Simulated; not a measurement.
**GaAs (triplet): PBE, BLYP, r2SCAN, B97M-V, PBE0, B3LYP over vertical spin and charge gaps, def2-QZVPP**

Aim: run GaAs (triplet) with these functionals over vertical spin and charge gaps, and hold them against the top wave-function level at the same points.

Program: an electronic-structure code, Gaussian basis. Level of theory: def2-QZVPP, all electrons in the functionals. These are calculated values, not measurements.

The runs, in order: PBE, BLYP, r2SCAN, B97M-V, PBE0, B3LYP, at charge 0, triplet; charge 0, singlet; charge 0, quintet; charge 1, doublet; charge 1, quartet.

10 further runs of the same task are left out: 1 that didn't finish, 9 set aside as unsound or not needed.

### Step 1. The geometry

The geometry is a PBE0/def2-TZVP stationary point (not a proven minimum). No spin-orbit coupling is included. The filled d shell of Ga, As may be among the frozen orbitals whatever the setting's name suggests; the logs give the count.

2 atoms, charge 0, spin multiplicity 3.

Atoms are counted from 1 here; the program's logs count them from 0.

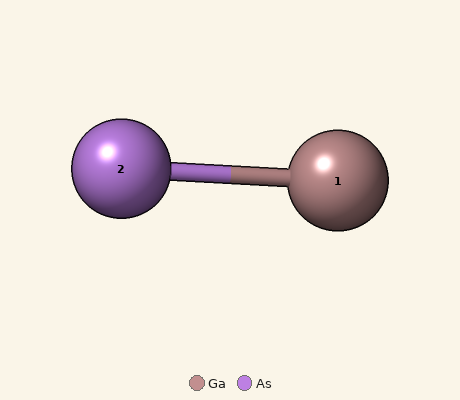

The structure; gallium pink, arsenic purple; atoms are numbered from 1 in the order of the file.

No dispersion term is added; B97M-V holds VV10 nonlocal correlation. B3LYP takes the VWN-RPA correlation.

The geometry shown and the zero of energy belong to the point charge 0, triplet. The yardstick, RCCSD(T), and other wave-function levels (R restricted, U unrestricted, valence and pair active spaces) come from earlier runs.

### Step 2. PBE, charge 0, triplet

Input file in.yaml:

```yaml
crystal:
  periodic: [false, false, false]
  atoms:
    - {symbol: Ga, position_ang: [0.000000, 0.000000, 0.000000]}
    - {symbol: As, position_ang: [0.000000, 0.000000, 2.327300]}
basis:
  gaussian: {orbitals: "def2-QZVPP.json"}
magnetization: {spin_polarized: true, initial_magnetization: 2}
hamiltonian: {xc: {name: PBE}}
output: {orbitals: {seedname: orbitals}}
```

Launch:

```console
> dft run in.yaml --threads 1 --pin off --events-out ev --progress --plain --max-ram 2393MiB
```

What it wrote, shortened:

```text
Functional definition: PBE
  name "PBE"
  cite "Perdew, Burke & Ernzerhof, Phys. Rev. Lett. 77, 3865 (1996) doi:10.1103/PhysRevLett.77.3865"
  parent pbe
[...]
996 factors; their error is unknown
[...]
mean field -113203.74154525 eV, -4160.1607695360 hartree, gradient 6.5e-6 eV, S^2 2.005859; 9 other end points of the search recorded, 0 dependent functions left out
reference -113203.74157752 eV, -4160.1607707218 hartree; 33, 31 occupied and 145, 147 virtual orbitals, 996 factors
Total energy: -113203.74157752 eV, -4160.1607707218 hartree
```

Wall time 29 s (1 thread of Arm Neoverse V2, shared host); peak memory 0.42 GiB.

From the report: ⟨S²⟩ of the determinant 2.006 (pure triplet: 2.00).

### Step 3. PBE, charge 0, singlet

Changes to in.yaml since step 2:

```diff
@@ -7,3 +7,3 @@
   gaussian: {orbitals: "def2-QZVPP.json"}
-magnetization: {spin_polarized: true, initial_magnetization: 2}
+magnetization: {spin_polarized: true, initial_magnetization: 0}
 hamiltonian: {xc: {name: PBE}}
```

Launched as before.

What it wrote, shortened:

```text
Functional definition: PBE
  name "PBE"
  cite "Perdew, Burke & Ernzerhof, Phys. Rev. Lett. 77, 3865 (1996) doi:10.1103/PhysRevLett.77.3865"
  parent pbe
[...]
996 factors; their error is unknown
[...]
mean field -113203.55432130 eV, -4160.1538891828 hartree, gradient 2.7e-6 eV, S^2 1.010332; 16 other end points of the search recorded, 0 dependent functions left out
reference -113203.55435279 eV, -4160.1538903399 hartree; 32, 32 occupied and 146, 146 virtual orbitals, 996 factors
Total energy: -113203.55435279 eV, -4160.1538903399 hartree
```

Wall time 77 s (1 thread of Arm Neoverse V2, shared host); peak memory 0.45 GiB.

From the report: ⟨S²⟩ of the determinant 1.010 (pure singlet: 0.00). The determinant is far from a pure spin state, so its energy mixes those of several spin states (harmless only where they are near-degenerate, as at dissociation).

From charge 0, triplet: +18.1 kJ/mol.

### Step 4. PBE, charge 0, quintet

Changes to in.yaml since step 3:

```diff
@@ -7,3 +7,3 @@
   gaussian: {orbitals: "def2-QZVPP.json"}
-magnetization: {spin_polarized: true, initial_magnetization: 0}
+magnetization: {spin_polarized: true, initial_magnetization: 4}
 hamiltonian: {xc: {name: PBE}}
```

The command is unchanged.

What it wrote, shortened:

```text
Functional definition: PBE
  name "PBE"
  cite "Perdew, Burke & Ernzerhof, Phys. Rev. Lett. 77, 3865 (1996) doi:10.1103/PhysRevLett.77.3865"
  parent pbe
[...]
996 factors; their error is unknown
[...]
mean field -113201.52757447 eV, -4160.0794076105 hartree, gradient 1.4e-5 eV, S^2 6.003323; 1 other end points of the search recorded, 0 dependent functions left out
reference -113201.52761025 eV, -4160.0794089253 hartree; 34, 30 occupied and 144, 148 virtual orbitals, 996 factors
Total energy: -113201.52761025 eV, -4160.0794089253 hartree
```

Run time: 7.5 s. Hardware: 1 thread of Arm Neoverse V2, shared host; peak memory 0.34 GiB.

From the report: ⟨S²⟩ of the determinant 6.003 (pure quintet: 6.00).

From charge 0, triplet: +213.6 kJ/mol.

### Step 5. PBE, charge 1, doublet

Changes to in.yaml since step 4:

```diff
@@ -7,3 +7,4 @@
   gaussian: {orbitals: "def2-QZVPP.json"}
-magnetization: {spin_polarized: true, initial_magnetization: 4}
+total_charge: 1
+magnetization: {spin_polarized: true, initial_magnetization: 1}
 hamiltonian: {xc: {name: PBE}}
```

Same command.

What it wrote, shortened:

```text
Functional definition: PBE
  name "PBE"
  cite "Perdew, Burke & Ernzerhof, Phys. Rev. Lett. 77, 3865 (1996) doi:10.1103/PhysRevLett.77.3865"
  parent pbe
[...]
996 factors; their error is unknown
[...]
mean field -113195.74743230 eV, -4159.8669913037 hartree, gradient 2.6e-6 eV, S^2 1.758402; 12 other end points of the search recorded, 0 dependent functions left out
reference -113195.74747169 eV, -4159.8669927511 hartree; 32, 31 occupied and 146, 147 virtual orbitals, 996 factors
Total energy: -113195.74747169 eV, -4159.8669927511 hartree
```

It took 56 s on 1 thread of Arm Neoverse V2, shared host; peak memory 0.44 GiB.

From the report: ⟨S²⟩ of the determinant 1.758 (pure doublet: 0.75). The determinant is far from a pure spin state, so its energy mixes those of several spin states (harmless only where they are near-degenerate, as at dissociation).

From charge 0, triplet: +771.3 kJ/mol.

### Step 6. PBE, charge 1, quartet

Changes to in.yaml since step 5:

```diff
@@ -8,3 +8,3 @@
 total_charge: 1
-magnetization: {spin_polarized: true, initial_magnetization: 1}
+magnetization: {spin_polarized: true, initial_magnetization: 3}
 hamiltonian: {xc: {name: PBE}}
```

Same command.

What it wrote, shortened:

```text
Functional definition: PBE
  name "PBE"
  cite "Perdew, Burke & Ernzerhof, Phys. Rev. Lett. 77, 3865 (1996) doi:10.1103/PhysRevLett.77.3865"
  parent pbe
[...]
996 factors; their error is unknown
[...]
mean field -113196.13300565 eV, -4159.8811608630 hartree, gradient 3.7e-5 eV, S^2 3.753008; 0 other end points of the search recorded, 0 dependent functions left out
reference -113196.13304742 eV, -4159.8811623980 hartree; 33, 30 occupied and 145, 148 virtual orbitals, 996 factors
Total energy: -113196.13304742 eV, -4159.8811623980 hartree
```

It took 6.5 s on 1 thread of Arm Neoverse V2, shared host.

From the report: ⟨S²⟩ of the determinant 3.753 (pure quartet: 3.75).

From charge 0, triplet: +734.1 kJ/mol.

### Step 7. BLYP, charge 0, triplet

Input file in.yaml:

```yaml
crystal:
  periodic: [false, false, false]
  atoms:
    - {symbol: Ga, position_ang: [0.000000, 0.000000, 0.000000]}
    - {symbol: As, position_ang: [0.000000, 0.000000, 2.327300]}
basis:
  gaussian: {orbitals: "def2-QZVPP.json"}
magnetization: {spin_polarized: true, initial_magnetization: 2}
hamiltonian: {xc: {name: BLYP}}
```

Launched as before.

What it wrote, shortened:

```text
Functional definition: BLYP
  name "BLYP"
  cite "Becke, Phys. Rev. A 38, 3098 (1988) doi:10.1103/PhysRevA.38.3098"
  cite "Lee, Yang & Parr, Phys. Rev. B 37, 785 (1988) doi:10.1103/PhysRevB.37.785"
[...]
996 factors; their error is unknown
[...]
mean field -113224.35237738 eV, -4160.9182036462 hartree, gradient 7.2e-6 eV, S^2 2.004352; 12 other end points of the search recorded, 0 dependent functions left out
reference -113224.35261429 eV, -4160.9182123526 hartree; 33, 31 occupied and 145, 147 virtual orbitals, 996 factors
Total energy: -113224.35261429 eV, -4160.9182123526 hartree
```

Run time: 38 s. Hardware: 1 thread of Arm Neoverse V2, shared host; peak memory 0.44 GiB.

From the report: ⟨S²⟩ of the determinant 2.004 (pure triplet: 2.00).

### Step 8. BLYP, charge 0, singlet

Changes to in.yaml since step 7:

```diff
@@ -7,3 +7,3 @@
   gaussian: {orbitals: "def2-QZVPP.json"}
-magnetization: {spin_polarized: true, initial_magnetization: 2}
+magnetization: {spin_polarized: true, initial_magnetization: 0}
 hamiltonian: {xc: {name: BLYP}}
```

Launched as before.

What it wrote, shortened:

```text
Functional definition: BLYP
  name "BLYP"
  cite "Becke, Phys. Rev. A 38, 3098 (1988) doi:10.1103/PhysRevA.38.3098"
  cite "Lee, Yang & Parr, Phys. Rev. B 37, 785 (1988) doi:10.1103/PhysRevB.37.785"
[...]
996 factors; their error is unknown
[...]
mean field -113224.19795397 eV, -4160.9125286908 hartree, gradient 1.6e-6 eV, S^2 1.006392; 17 other end points of the search recorded, 0 dependent functions left out
reference -113224.19819013 eV, -4160.9125373694 hartree; 32, 32 occupied and 146, 146 virtual orbitals, 996 factors
Total energy: -113224.19819013 eV, -4160.9125373694 hartree
```

It took 83 s on 1 thread of Arm Neoverse V2, shared host; peak memory 0.45 GiB.

From the report: ⟨S²⟩ of the determinant 1.006 (pure singlet: 0.00). The determinant is far from a pure spin state, so its energy mixes those of several spin states (harmless only where they are near-degenerate, as at dissociation).

From charge 0, triplet: +14.9 kJ/mol.

### Step 9. BLYP, charge 0, quintet

Changes to in.yaml since step 8:

```diff
@@ -7,3 +7,3 @@
   gaussian: {orbitals: "def2-QZVPP.json"}
-magnetization: {spin_polarized: true, initial_magnetization: 0}
+magnetization: {spin_polarized: true, initial_magnetization: 4}
 hamiltonian: {xc: {name: BLYP}}
```

The command is unchanged.

What it wrote, shortened:

```text
Functional definition: BLYP
  name "BLYP"
  cite "Becke, Phys. Rev. A 38, 3098 (1988) doi:10.1103/PhysRevA.38.3098"
  cite "Lee, Yang & Parr, Phys. Rev. B 37, 785 (1988) doi:10.1103/PhysRevB.37.785"
[...]
996 factors; their error is unknown
[...]
mean field -113221.92984765 eV, -4160.8291773206 hartree, gradient 9.3e-6 eV, S^2 6.002275; 1 other end points of the search recorded, 0 dependent functions left out
reference -113221.93008746 eV, -4160.8291861334 hartree; 34, 30 occupied and 144, 148 virtual orbitals, 996 factors
Total energy: -113221.93008746 eV, -4160.8291861334 hartree
```

It took 8.5 s on 1 thread of Arm Neoverse V2, shared host; peak memory 0.34 GiB.

From the report: ⟨S²⟩ of the determinant 6.002 (pure quintet: 6.00).

From charge 0, triplet: +233.7 kJ/mol.

### Step 10. BLYP, charge 1, doublet

Changes to in.yaml since step 9:

```diff
@@ -7,3 +7,4 @@
   gaussian: {orbitals: "def2-QZVPP.json"}
-magnetization: {spin_polarized: true, initial_magnetization: 4}
+total_charge: 1
+magnetization: {spin_polarized: true, initial_magnetization: 1}
 hamiltonian: {xc: {name: BLYP}}
```

Same command.

What it wrote, shortened:

```text
Functional definition: BLYP
  name "BLYP"
  cite "Becke, Phys. Rev. A 38, 3098 (1988) doi:10.1103/PhysRevA.38.3098"
  cite "Lee, Yang & Parr, Phys. Rev. B 37, 785 (1988) doi:10.1103/PhysRevB.37.785"
[...]
996 factors; their error is unknown
[...]
mean field -113216.46258789 eV, -4160.6282592305 hartree, gradient 5.2e-6 eV, S^2 1.755681; 13 other end points of the search recorded, 0 dependent functions left out
reference -113216.46284949 eV, -4160.6282688441 hartree; 32, 31 occupied and 146, 147 virtual orbitals, 996 factors
Total energy: -113216.46284949 eV, -4160.6282688441 hartree
```

Wall time 66 s (1 thread of Arm Neoverse V2, shared host); peak memory 0.44 GiB.

From the report: ⟨S²⟩ of the determinant 1.756 (pure doublet: 0.75). The determinant is far from a pure spin state, so its energy mixes those of several spin states (harmless only where they are near-degenerate, as at dissociation).

From charge 0, triplet: +761.2 kJ/mol.

### Step 11. BLYP, charge 1, quartet

Changes to in.yaml since step 10:

```diff
@@ -8,3 +8,3 @@
 total_charge: 1
-magnetization: {spin_polarized: true, initial_magnetization: 1}
+magnetization: {spin_polarized: true, initial_magnetization: 3}
 hamiltonian: {xc: {name: BLYP}}
```

Launched as before.

What it wrote, shortened:

```text
Functional definition: BLYP
  name "BLYP"
  cite "Becke, Phys. Rev. A 38, 3098 (1988) doi:10.1103/PhysRevA.38.3098"
  cite "Lee, Yang & Parr, Phys. Rev. B 37, 785 (1988) doi:10.1103/PhysRevB.37.785"
[...]
996 factors; their error is unknown
[...]
mean field -113216.78022970 eV, -4160.6399323516 hartree, gradient 2.8e-5 eV, S^2 3.752120; 0 other end points of the search recorded, 0 dependent functions left out
reference -113216.78049282 eV, -4160.6399420211 hartree; 33, 30 occupied and 145, 148 virtual orbitals, 996 factors
Total energy: -113216.78049282 eV, -4160.6399420211 hartree
```

Run time: 6.5 s. Hardware: 1 thread of Arm Neoverse V2, shared host.

From the report: ⟨S²⟩ of the determinant 3.752 (pure quartet: 3.75).

From charge 0, triplet: +730.6 kJ/mol.

### Step 12. r2SCAN, charge 0, triplet

Input file in.yaml:

```yaml
crystal:
  periodic: [false, false, false]
  atoms:
    - {symbol: Ga, position_ang: [0.000000, 0.000000, 0.000000]}
    - {symbol: As, position_ang: [0.000000, 0.000000, 2.327300]}
basis:
  gaussian: {orbitals: "def2-QZVPP.json"}
magnetization: {spin_polarized: true, initial_magnetization: 2}
hamiltonian: {xc: {name: r2SCAN}}
```

Same command.

What it wrote, shortened:

```text
Functional definition: r2SCAN
  name "r2SCAN"
  cite "Furness, Kaplan, Ning, Perdew & Sun, J. Phys. Chem. Lett. 11, 8208 (2020) doi:10.1021/acs.jpclett.0c02405"
  cite "Furness, Kaplan, Ning, Perdew & Sun, J. Phys. Chem. Lett. 11, 9248 (2020) doi:10.1021/acs.jpclett.0c03077"
  parent r2scan
[...]
996 factors; their error is unknown
[...]
mean field -113219.95159856 eV, -4160.7564780076 hartree, gradient 2.4e-6 eV, S^2 2.018537; 8 other end points of the search recorded, 0 dependent functions left out
reference -113219.95161555 eV, -4160.7564786318 hartree; 33, 31 occupied and 145, 147 virtual orbitals, 996 factors
Total energy: -113219.95161555 eV, -4160.7564786318 hartree
```

It took 63 s on 1 thread of Arm Neoverse V2, shared host; peak memory 0.45 GiB.

From the report: ⟨S²⟩ of the determinant 2.019 (pure triplet: 2.00).

### Step 13. r2SCAN, charge 0, singlet

Changes to in.yaml since step 12:

```diff
@@ -7,3 +7,3 @@
   gaussian: {orbitals: "def2-QZVPP.json"}
-magnetization: {spin_polarized: true, initial_magnetization: 2}
+magnetization: {spin_polarized: true, initial_magnetization: 0}
 hamiltonian: {xc: {name: r2SCAN}}
```

Launched as before.

What it wrote, shortened:

```text
Functional definition: r2SCAN
  name "r2SCAN"
  cite "Furness, Kaplan, Ning, Perdew & Sun, J. Phys. Chem. Lett. 11, 8208 (2020) doi:10.1021/acs.jpclett.0c02405"
  cite "Furness, Kaplan, Ning, Perdew & Sun, J. Phys. Chem. Lett. 11, 9248 (2020) doi:10.1021/acs.jpclett.0c03077"
  parent r2scan
[...]
996 factors; their error is unknown
[...]
mean field -113219.78681566 eV, -4160.7504223476 hartree, gradient 1.8e-6 eV, S^2 1.021670; 18 other end points of the search recorded, 0 dependent functions left out
reference -113219.78683264 eV, -4160.7504229717 hartree; 32, 32 occupied and 146, 146 virtual orbitals, 996 factors
Total energy: -113219.78683264 eV, -4160.7504229717 hartree
```

It took 3.2 min on 1 thread of Arm Neoverse V2, shared host; peak memory 0.5 GiB.

From the report: ⟨S²⟩ of the determinant 1.022 (pure singlet: 0.00). The determinant is far from a pure spin state, so its energy mixes those of several spin states (harmless only where they are near-degenerate, as at dissociation).

From charge 0, triplet: +15.9 kJ/mol.

[end of part 1 of 3]
